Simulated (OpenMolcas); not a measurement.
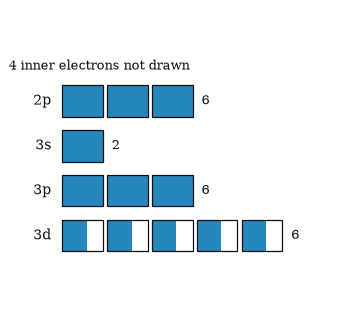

The outer shells of the leading configuration of the lowest level: a box for each of the 2l + 1 orbitals, shaded by the share of the shell that is filled, with the electron count at the right.

**Fe²⁺: multiconfigurational calculation (part 1 of 2)**

Fe²⁺, among 6 point charges of −2 e at 1.9 Å, octahedron (Oh), whose field is part of the energies. Computed at this level: state-averaged CASSCF, active space 6 electrons in the shell 3d, basis ANO-RCC-VDZP, DKH2 scalar Hamiltonian, spin-orbit coupling by RASSI with atomic mean-field integrals (OpenMolcas).

### Key numbers

- outcome: converged
- energy of the lowest spin-free term: −1277.23307 hartree
- energy of the lowest spin-orbit level: −1277.23458 hartree
- largest spread among components of a term: 0.0 cm⁻¹
- hardware: 1 thread of Intel Xeon (Granite Rapids), 192 GiB of memory available, shared host
- wall time: 17 s

### Notes

Without dynamic correlation the splittings between terms come out too large, often by 20 to 50 %. Caveats: point charges lack covalency, field too small at true ligand charges; small active space favours high spin, ground spin may be wrong.

### The input
```
&GATEWAY
Coord
1

Fe 0.0 0.0 0.0
Basis=ANO-RCC-VDZP
Group=XYZ
NoMove
AngMom=0.0 0.0 0.0
AMFI
XField
3 Angstrom 0
1.900000 0.000000 0.000000 -2.000000
0.000000 1.900000 0.000000 -2.000000
0.000000 0.000000 1.900000 -2.000000
&SEWARD
&RASSCF
FileOrb=start.orb
Symmetry=1
Spin=5
nActEl=6 0 0
Inactive=3 6
Ras2=5 0
CIRoot=5 5 1
SDav=5
CIMx=300
Iter=120 100
PrWF=0.3
OrbListing=Nothing
MaxOrb=0
>>> COPY $Project.JobIph JOB001
&RASSCF
FileOrb=start.orb
Symmetry=1
Spin=3
nActEl=6 0 0
Inactive=3 6
Ras2=5 0
CIRoot=45 45 1
SDav=45
CIMx=300
Iter=120 100
PrWF=0.3
OrbListing=Nothing
MaxOrb=0
>>> COPY $Project.JobIph JOB002
&RASSCF
FileOrb=start.orb
Symmetry=1
Spin=1
nActEl=6 0 0
Inactive=3 6
Ras2=5 0
CIRoot=50 50 1
SDav=50
CIMx=300
Iter=120 100
PrWF=0.3
OrbListing=Nothing
MaxOrb=0
>>> COPY $Project.JobIph JOB003
&RASSI
NrOfJobIphs=3 5 45 50
1 2 3 4 5
1 2 3 4 5 6 7 8 9 10 11 12 13 14 15 16 17 18 19 20 21 22 23 24 25 26 27
28 29 30 31 32 33 34 35 36 37 38 39 40 41 42 43 44 45
1 2 3 4 5 6 7 8 9 10 11 12 13 14 15 16 17 18 19 20 21 22 23 24 25 26 27
28 29 30 31 32 33 34 35 36 37 38 39 40 41 42 43 44 45 46 47 48 49 50
IphNames
JOB001
JOB002
JOB003
EJob
SpinOrbit
DIPRint=1.0
SOCoupling=1000.0
Subsets=2
Property=9
'ANGMOM' 1 'ANGMOM' 2 'ANGMOM' 3 'MLTPL  1' 1 'MLTPL  1' 2 'MLTPL  1' 3
'AMFI' 1 'AMFI' 2 'AMFI' 3
SOProperty=3
'ANGMOM' 1 'ANGMOM' 2 'ANGMOM' 3
```

The file start.orb holds starting orbitals from an earlier step. A driver script formed the levels outside the program, from RASSI's spin-orbit matrix and the active-space energies, averaged over the components of each term or state.

Run as:
```bash
OMP_NUM_THREADS=1 MOLCAS_MEM=1689 MOLCAS_PROJECT=a pymolcas a.inp > a.log  # once for each step of the input, in one work folder
```

### Log (extracts)
```
--- SEWARD ---
Basis set label: FE.ANO-RCC...5S4P2D1F.

      Electronic valence basis set:
      ------------------
      Associated Effective Charge  26.000000 au
      Associated Actual Charge     26.000000 au
      Nuclear Model: Point charge

      Shell  nPrim  nBasis  Cartesian Spherical Contaminant
         s      21       5        X
         p      15       4        X
         d      10       2                 X
         f       6       1                 X
                  Relativistic Douglas-Kroll-Hess integrals:
                    - DKH order of Hamiltonian: 2
                    - DKH order of Properties : 0
                  Atomic mean-field integrals
--- RASSCF ---
Wave function specifications:
      -----------------------------

      Number of closed shell electrons          18
      Number of electrons in active shells       6
      Max number of holes in RAS1 space          0
      Max nr of electrons in RAS3 space          0
      Number of inactive orbitals                9
      Number of active orbitals                  5
      Number of secondary orbitals              20
      Spin quantum number                      2.0
      State symmetry                             1
Orbital specifications:
      -----------------------

      Symmetry species                           1   2
                                                ag  au
      Frozen orbitals                            0   0
      Inactive orbitals                          3   6
      Active orbitals                            5   0
      RAS1 orbitals                              0   0
      RAS2 orbitals                              5   0
      RAS3 orbitals                              0   0
      Secondary orbitals                         7  13
      Deleted orbitals                           0   0
      Number of basis functions                 15  19
      Number of CSFs                             5
      Number of root(s) required                 5
      Iter CI   SX   CI       RASSCF       Energy    max ROT     max BLB   max BLB  Level Ln srch  Step   QN
          iter iter root      energy       change     param      element    value   shift minimum  type update
 Nr of preliminary CI iterations:   1
      Total energies have been shifted. Add                -1000.00 au
        1   1    5    0  -277.17713774    0.00E+00  -7.29E-02    6  13 1  1.88E-01*  0.72   0.00    SX    NO
        2   1    5    0  -277.21208033   -3.49E-02*  1.79E-02    6  12 2  9.99E-02*  0.86   0.00    SX    NO
        3   1    5    0  -277.21697087   -4.89E-03* -1.09E-02    6  13 1  2.80E-02*  0.81   0.00    SX    NO
        4   1    5    0  -277.21769712   -7.26E-04* -3.02E-03    6  12 2  9.64E-03*  0.83   0.00    SX    NO
        5   1    4    0  -277.21784074   -1.44E-04* -3.19E-03    8  15 1  5.30E-03*  0.82   1.31    QN   YES
        6   1    4    0  -277.21788486   -4.41E-05* -5.35E-04    5  11 2 -1.36E-03*  0.82   1.17    QN   YES
        7   1    4    0  -277.21788645   -1.59E-06* -5.46E-05    5  11 2 -2.96E-04*  0.82   1.09    QN   YES
        8   1    4    0  -277.21788651   -6.27E-08* -2.08E-05    5  11 2 -5.46E-05   0.82   1.34    QN   YES
        9   1    3    0  -277.21788652   -6.29E-09   2.20E-06    4  10 2  4.62E-06   0.82   1.04    QN   YES
      Convergence after  9 iterations
       10   1    3    0  -277.21788652   -3.25E-11   2.20E-06    4   7 2  1.06E-06   0.82   1.04    QN   YES
      Natural orbitals and occupation numbers for root  1
      sym 1:   1.000000   1.000000   1.000000   2.000000   1.000000
      Natural orbitals and occupation numbers for root  2
      sym 1:   1.000000   2.000000   1.000000   1.000000   1.000000
      Natural orbitals and occupation numbers for root  3
      sym 1:   2.000000   1.000000   1.000000   1.000000   1.000000
::    RASSCF root number  1 Total energy:  -1277.23306603
::    RASSCF root number  2 Total energy:  -1277.23306603
::    RASSCF root number  3 Total energy:  -1277.23306603
::    RASSCF root number  4 Total energy:  -1277.19511725
::    RASSCF root number  5 Total energy:  -1277.19511725
--- RASSCF ---
Wave function specifications:
      -----------------------------

      Number of closed shell electrons          18
      Number of electrons in active shells       6
      Max number of holes in RAS1 space          0
      Max nr of electrons in RAS3 space          0
      Number of inactive orbitals                9
      Number of active orbitals                  5
      Number of secondary orbitals              20
      Spin quantum number                      1.0
      State symmetry                             1
Orbital specifications:
      -----------------------

      Symmetry species                           1   2
                                                ag  au
      Frozen orbitals                            0   0
      Inactive orbitals                          3   6
      Active orbitals                            5   0
      RAS1 orbitals                              0   0
      RAS2 orbitals                              5   0
      RAS3 orbitals                              0   0
      Secondary orbitals                         7  13
      Deleted orbitals                           0   0
      Number of basis functions                 15  19
      Number of CSFs                            45
      Number of root(s) required                45
      Iter CI   SX   CI       RASSCF       Energy    max ROT     max BLB   max BLB  Level Ln srch  Step   QN
          iter iter root      energy       change     param      element    value   shift minimum  type update
 Nr of preliminary CI iterations:   1
      Total energies have been shifted. Add                -1000.00 au
        1   1    4    0  -277.06403398    0.00E+00   8.13E-03    8  15 1 -2.09E-02*  0.82   0.00    SX    NO
        2   1    5    0  -277.06477914   -7.45E-04* -1.37E-03    6  10 2 -1.57E-02*  0.80   0.00    SX    NO
        3   1    5    0  -277.06486640   -8.73E-05* -9.36E-04    8  15 1 -2.40E-03*  0.80   0.00    SX    NO
        4   1    4    0  -277.06487706   -1.07E-05* -1.55E-04    6  10 2 -1.80E-03*  0.80   0.00    SX    NO
        5   1    4    0  -277.06487838   -1.32E-06*  1.18E-04    8  15 1 -2.83E-04*  0.80   1.06    QN   YES
        6   1    4    0  -277.06487857   -1.88E-07*  1.28E-05    8  15 1 -2.88E-05   0.80   1.11    QN   YES
        7   1    3    0  -277.06487857   -2.14E-09  -5.17E-07    6   7 2  3.39E-06   0.80   1.01    QN   YES
      Convergence after  7 iterations
        8   1    3    0  -277.06487857   -1.11E-11  -5.17E-07    6   7 2  9.19E-07   0.80   1.01    QN   YES
      Natural orbitals and occupation numbers for root  1
      sym 1:   0.093804   1.906025   1.054383   1.906083   1.039705
      Natural orbitals and occupation numbers for root  2
      sym 1:   1.036687   0.096744   1.906161   1.903408   1.057001
      Natural orbitals and occupation numbers for root  3
      sym 1:   1.036735   1.056959   1.906161   1.903449   0.096696
::    RASSCF root number  1 Total energy:  -1277.14986176
::    RASSCF root number  2 Total energy:  -1277.14986176
::    RASSCF root number  3 Total energy:  -1277.14986176
::    RASSCF root number  4 Total energy:  -1277.13707764
::    RASSCF root number  5 Total energy:  -1277.13707764
::    RASSCF root number  6 Total energy:  -1277.13707764
::    RASSCF root number  7 Total energy:  -1277.12678692
::    RASSCF root number  8 Total energy:  -1277.12678692
::    RASSCF root number  9 Total energy:  -1277.12678692
::    RASSCF root number 10 Total energy:  -1277.11542833
::    RASSCF root number 11 Total energy:  -1277.11542833
::    RASSCF root number 12 Total energy:  -1277.11270803
::    RASSCF root number 13 Total energy:  -1277.11270803
::    RASSCF root number 14 Total energy:  -1277.11270803
::    RASSCF root number 15 Total energy:  -1277.11012214
::    RASSCF root number 16 Total energy:  -1277.11012214
::    RASSCF root number 17 Total energy:  -1277.11012214
::    RASSCF root number 18 Total energy:  -1277.09442624
::    RASSCF root number 19 Total energy:  -1277.09380100
::    RASSCF root number 20 Total energy:  -1277.09380100
::    RASSCF root number 21 Total energy:  -1277.09380100
::    RASSCF root number 22 Total energy:  -1277.09004349
::    RASSCF root number 23 Total energy:  -1277.09004349
::    RASSCF root number 24 Total energy:  -1277.09004349
::    RASSCF root number 25 Total energy:  -1277.08433782
::    RASSCF root number 26 Total energy:  -1277.08433782
::    RASSCF root number 27 Total energy:  -1277.07369234
::    RASSCF root number 28 Total energy:  -1277.06048637
::    RASSCF root number 29 Total energy:  -1277.06048637
::    RASSCF root number 30 Total energy:  -1277.06048637
--- RASSCF ---
Wave function specifications:
      -----------------------------

      Number of closed shell electrons          18
      Number of electrons in active shells       6
      Max number of holes in RAS1 space          0
      Max nr of electrons in RAS3 space          0
      Number of inactive orbitals                9
      Number of active orbitals                  5
      Number of secondary orbitals              20
      Spin quantum number                      0.0
      State symmetry                             1
Orbital specifications:
      -----------------------

      Symmetry species                           1   2
                                                ag  au
      Frozen orbitals                            0   0
      Inactive orbitals                          3   6
      Active orbitals                            5   0
      RAS1 orbitals                              0   0
      RAS2 orbitals                              5   0
      RAS3 orbitals                              0   0
      Secondary orbitals                         7  13
      Deleted orbitals                           0   0
      Number of basis functions                 15  19
      Number of CSFs                            50
      Number of root(s) required                50
      Iter CI   SX   CI       RASSCF       Energy    max ROT     max BLB   max BLB  Level Ln srch  Step   QN
          iter iter root      energy       change     param      element    value   shift minimum  type update
 Nr of preliminary CI iterations:   1
      Total energies have been shifted. Add                -1000.00 au
        1   1    3    0  -276.98879469    0.00E+00  -3.14E-03    8  15 1 -8.03E-03*  0.80   0.00    SX    NO
        2   1    5    0  -276.98897816   -1.83E-04* -6.92E-04    4  11 2 -7.92E-03*  0.79   0.00    SX    NO
        3   1    4    0  -276.98899997   -2.18E-05*  3.75E-04    8  15 1 -9.58E-04*  0.79   0.00    SX    NO
        4   1    4    0  -276.98900264   -2.67E-06*  7.97E-05    4  11 2 -9.21E-04*  0.79   0.00    SX    NO
        5   1    4    0  -276.98900297   -3.30E-07*  4.54E-05    8  15 1 -1.18E-04*  0.79   0.99    QN   YES
        6   1    5    0  -276.98900301   -4.60E-08*  8.23E-06    8  15 1 -1.80E-05   0.79   1.17    QN   YES
        7   1    4    0  -276.98900301   -1.08E-09   2.80E-06    6   9 2  1.43E-06   0.79   1.01    QN   YES
      Convergence after  7 iterations
        8   1    4    0  -276.98900301   -3.52E-11   2.80E-06    8  10 1  2.29E-06   0.79   1.01    QN   YES
      Natural orbitals and occupation numbers for root  1
      sym 1:   0.095905   0.095905   1.936063   1.936063   1.936063
      Natural orbitals and occupation numbers for root  2
      sym 1:   0.082749   1.001332   1.002238   1.956835   1.956846
      Natural orbitals and occupation numbers for root  3
      sym 1:   0.082749   1.001333   1.956835   1.002238   1.956846
::    RASSCF root number  1 Total energy:  -1277.12379254
::    RASSCF root number  2 Total energy:  -1277.10398636
::    RASSCF root number  3 Total energy:  -1277.10398636
::    RASSCF root number  4 Total energy:  -1277.10398635
::    RASSCF root number  5 Total energy:  -1277.08409740
::    RASSCF root number  6 Total energy:  -1277.08409740
::    RASSCF root number  7 Total energy:  -1277.08409739
::    RASSCF root number  8 Total energy:  -1277.07356907
::    RASSCF root number  9 Total energy:  -1277.07356907
::    RASSCF root number 10 Total energy:  -1277.06962481
::    RASSCF root number 11 Total energy:  -1277.06119673
::    RASSCF root number 12 Total energy:  -1277.06119673
::    RASSCF root number 13 Total energy:  -1277.06119672
::    RASSCF root number 14 Total energy:  -1277.05930477
::    RASSCF root number 15 Total energy:  -1277.05930477
::    RASSCF root number 16 Total energy:  -1277.05930477
::    RASSCF root number 17 Total energy:  -1277.05867698
::    RASSCF root number 18 Total energy:  -1277.04283951
::    RASSCF root number 19 Total energy:  -1277.04283950
::    RASSCF root number 20 Total energy:  -1277.03796685
::    RASSCF root number 21 Total energy:  -1277.03796684
::    RASSCF root number 22 Total energy:  -1277.03796684
::    RASSCF root number 23 Total energy:  -1277.03079577
::    RASSCF root number 24 Total energy:  -1277.03079577
::    RASSCF root number 25 Total energy:  -1277.03079577
::    RASSCF root number 26 Total energy:  -1277.01947072
::    RASSCF root number 27 Total energy:  -1277.00297563
::    RASSCF root number 28 Total energy:  -1277.00297562
::    RASSCF root number 29 Total energy:  -1276.99454069
::    RASSCF root number 30 Total energy:  -1276.98591449
```

(Continued in part 2.)
